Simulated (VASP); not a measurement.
# How the atoms sit in YRh

YRh, cubic, space group Pm3̄m (No. 221), with a = 3.378 Å. The picture shows the structure after relaxing cell and atoms with PBEsol in VASP.

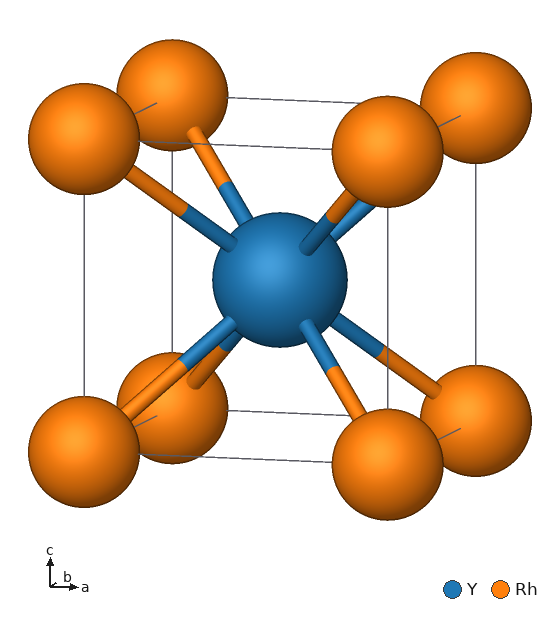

The frame is the conventional cell.

Each Y has eight Rh and six Y neighbours, eight at 2.93 Å and six at 3.38 Å. Each Rh has eight Y neighbours, 2.93 Å away, at the corners of a regular cube.

With 1 formula unit in a cell of 38.5 Å³ the density is 8.26 g/cm³. The relaxed cell's volume is 2.5 % smaller than the measured one.

Measured cost: 51 s on 2 MPI ranks of AMD EPYC 7R43 (Zen 3), shared host (VASP, cell relaxation, PBEsol, YRh, 2 atoms, k-mesh 10×10×10, cutoff 400 eV).
